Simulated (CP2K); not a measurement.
# C4H6 (Bicyclo[1.1.0]butane): PM6

What is the vertical ionisation energy of C4H6 (Bicyclo[1.1.0]butane) at PM6? 

Program for the calculation: CP2K 2026.2.

3 further runs of the same task are left out: 3 that didn't finish.

**Experimental background.**

From NIST CCCBDB, for the gas: dipole moment 0.68 D.

The results are compared with them further down.

### Step 1. The system as given

C4H6: 10 atoms, total charge 0, spin state singlet. As SMILES, `C1C2CC12`. Geometry: relaxed at PBE0-D4/def2-TZVP.

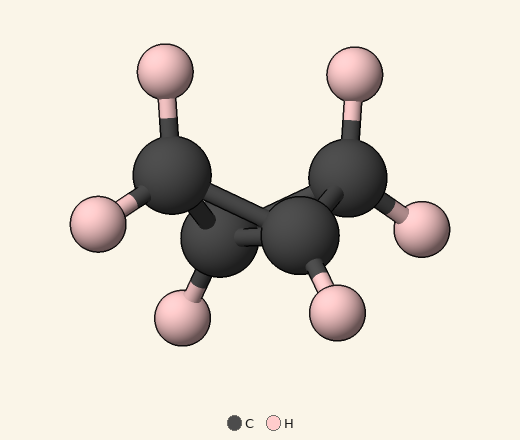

Viewed from a chosen angle; carbon dark grey, hydrogen pink.

### Step 2. A single-point energy at PM6

File mol.inp:

```
&GLOBAL
  PROJECT_NAME mol
  RUN_TYPE ENERGY
  PRINT_LEVEL MEDIUM
&END GLOBAL

&FORCE_EVAL
  METHOD QUICKSTEP
  &DFT
    CHARGE 0
    MULTIPLICITY 1
    &QS
      METHOD PM6
      EPS_DEFAULT 1.0E-10
      &SE
        &COULOMB
          CUTOFF [angstrom] 50
          RC_RANGE [angstrom] 0
        &END COULOMB
        &EXCHANGE
          CUTOFF [angstrom] 50
          RC_RANGE [angstrom] 0
        &END EXCHANGE
      &END SE
    &END QS
    &POISSON
      PERIODIC NONE
      POISSON_SOLVER ANALYTIC
    &END POISSON
    &SCF
      SCF_GUESS ATOMIC
      EPS_SCF 1.0E-06
      MAX_SCF 80
      ADDED_MOS 8
      &DIAGONALIZATION
        ALGORITHM STANDARD
      &END DIAGONALIZATION
      &MIXING
        METHOD DIRECT_P_MIXING
        ALPHA 0.4
      &END MIXING
    &END SCF
    &PRINT
      &MOMENTS
        PERIODIC F
        REFERENCE COM
        MAX_MOMENT 1
      &END MOMENTS
      &MO ON
        ENERGIES T
        OCCUPATION_NUMBERS T
        NDIGITS 6
        &EACH
          QS_SCF 0
        &END EACH
        ADD_LAST NUMERIC
      &END MO
      &HIRSHFELD OFF
      &END HIRSHFELD
    &END PRINT
  &END DFT
  &SUBSYS
    &CELL
      ABC [angstrom] 12.7 13.1 13.4
      PERIODIC NONE
    &END CELL
    &COORD
      C     -0.500360     0.926240    -0.506260
      C     -0.480080    -0.553570    -0.339790
      C      0.234320    -0.614330     0.965540
      C      0.762290     0.222750    -0.147350
      H     -0.581140     1.306650    -1.520300
      H     -0.999060     1.537560     0.247130
      H     -0.700790    -1.335320    -1.047900
      H     -0.206710    -0.123920     1.834450
      H      0.771970    -1.530770     1.190450
      H      1.699560     0.164700    -0.675970
    &END COORD
    &TOPOLOGY
      &CENTER_COORDINATES
      &END CENTER_COORDINATES
    &END TOPOLOGY
  &END SUBSYS
&END FORCE_EVAL
```

Command:

```
OMP_NUM_THREADS=1 cp2k.psmp -i mol.inp > mol.out 2>&1
```

The log of the run:

```text
CP2K| version string:                                       CP2K version 2026.2
[...]
 GLOBAL| Method name                                                        CP2K
[...]
 GLOBAL| Run type                                                         ENERGY
[...]
                             - Atoms:                                         10
[...]
                             - Spherical basis functions:                     22
[...]
 Number of electrons:                                                         22
[...]
     1 P_Mix/Diag. 0.40E+00    0.0     0.75766911       -14.0943512343 -1.41E+01
[...]
    16 DIIS/Diag.  0.17E-06    0.0     0.00000043       -20.8975853750 -1.77E-11
  *** SCF run converged in    16 steps ***
  Core-core repulsion energy [eV]:                           1479.44118908442056
  Core Hamiltonian energy [eV]:                              -907.38941530958414
  Two-electron integral energy [eV]:                        -2281.40798217583961
  Electronic energy [eV]:                                   -2048.09340639750371
  Total energy [eV]:                                         -568.65221731308338
  Atomic reference energy [eV]:                               571.48617102578760
  Heat of formation [kcal/mol]:                                65.35253032307286
[...]
 SE_DIPOLE| Moment [Debye]         -0.24391348       0.28606773       0.42118368
 SE_DIPOLE| Derivative [a.u.]       0.00000000       0.00000000       0.00000000
 ENERGY| Total FORCE_EVAL ( QS ) energy [hartree]            -20.897585374955952
[...]
```

It took 0.26 s on 1 thread of Arm Neoverse V1, shared host.

### Step 3. The doublet cation

File mol.inp:

```
&GLOBAL
   PROJECT_NAME mol
   RUN_TYPE ENERGY
   PRINT_LEVEL MEDIUM
&END
&FORCE_EVAL
   METHOD QUICKSTEP
   &DFT
      CHARGE 1
      MULTIPLICITY 2
      UNRESTRICTED_KOHN_SHAM T
      &QS
         METHOD PM6
         EPS_DEFAULT 1.0E-10
         &SE
            &COULOMB
               CUTOFF [angstrom] 50
               RC_RANGE [angstrom] 0
            &END
            &EXCHANGE
               CUTOFF [angstrom] 50
               RC_RANGE [angstrom] 0
            &END
         &END
      &END
      &POISSON
         PERIODIC NONE
         POISSON_SOLVER ANALYTIC
      &END
      &SCF
         SCF_GUESS ATOMIC
         EPS_SCF 1.0E-06
         MAX_SCF 80
         ADDED_MOS 8
         &DIAGONALIZATION
            ALGORITHM STANDARD
         &END
         &MIXING
            METHOD DIRECT_P_MIXING
            ALPHA 0.4
         &END
      &END
      &PRINT
         &MOMENTS
            PERIODIC F
            REFERENCE COM
            MAX_MOMENT 1
         &END
         &MO ON
            ENERGIES T
            OCCUPATION_NUMBERS T
            NDIGITS 6
            &EACH
               QS_SCF 0
            &END
            ADD_LAST NUMERIC
         &END
         &HIRSHFELD OFF
         &END
      &END
   &END
   &SUBSYS
      &CELL
         ABC [angstrom] 12.7 13.1 13.4
         PERIODIC NONE
      &END
      &COORD
         C     -0.500360     0.926240    -0.506260
         C     -0.480080    -0.553570    -0.339790
         C      0.234320    -0.614330     0.965540
         C      0.762290     0.222750    -0.147350
         H     -0.581140     1.306650    -1.520300
         H     -0.999060     1.537560     0.247130
         H     -0.700790    -1.335320    -1.047900
         H     -0.206710    -0.123920     1.834450
         H      0.771970    -1.530770     1.190450
         H      1.699560     0.164700    -0.675970
      &END
      &TOPOLOGY
         &CENTER_COORDINATES
         &END
      &END
   &END
&END
```

Command:

```
OMP_NUM_THREADS=1 cp2k.psmp -i mol.inp -o mol.out
```

The log of the run:

```text
CP2K| version string:                                       CP2K version 2026.2
[...]
 GLOBAL| Method name                                                        CP2K
[...]
 GLOBAL| Run type                                                         ENERGY
[...]
                             - Atoms:                                         10
[...]
                             - Spherical basis functions:                     22
[...]
 Number of electrons:                                                         11
[...]
     1 P_Mix/Diag. 0.40E+00    0.0     0.36683346       -13.7139211638 -1.37E+01
[...]
    16 DIIS/Diag.  0.19E-06    0.0     0.00000024       -20.5404046638 -7.43E-12
  *** SCF run converged in    16 steps ***
  Core-core repulsion energy [eV]:                           1479.44118908442056
  Core Hamiltonian energy [eV]:                              -881.48565201489350
  Two-electron integral energy [eV]:                        -2313.77674588973741
  Electronic energy [eV]:                                   -2038.37402495976244
  Total energy [eV]:                                         -558.93283587534165
  Atomic reference energy [eV]:                               571.48617102578760
  Heat of formation [kcal/mol]:                               289.48680862270305
[...]
 SE_DIPOLE| Moment [Debye]         -0.36129432       0.42347850       0.62359818
 SE_DIPOLE| Derivative [a.u.]       0.00000000       0.00000000       0.00000000
 ENERGY| Total FORCE_EVAL ( QS ) energy [hartree]            -20.540404663788266
[...]
```

It took 0.28 s on 1 thread of Arm Neoverse V1, shared host.

### Step 4. Results

At PM6:

```
                                          quantity           value
                        singlet C4H6: total energy    -20.89759 Eh
                       singlet C4H6: dipole moment          0.56 D
                         singlet C4H6: HOMO energy       -10.10 eV
                         singlet C4H6: LUMO energy         1.81 eV
                       singlet C4H6: HOMO–LUMO gap        11.91 eV
                   singlet C4H6: heat of formation   65.4 kcal/mol
                      doublet cation: total energy    -20.54040 Eh
doublet cation: HOMO energy (highest over α and β)       -17.85 eV
 doublet cation: LUMO energy (lowest over α and β)        -9.33 eV
                 doublet cation: heat of formation  289.5 kcal/mol
vertical ionisation energy (to the doublet cation)        9.719 eV
```

The vertical ionisation energy comes to 9.72 eV (224 kcal/mol). The measured dipole moment is 0.68 D (NIST CCCBDB); the computed value is 0.12 D (17 %) too low.
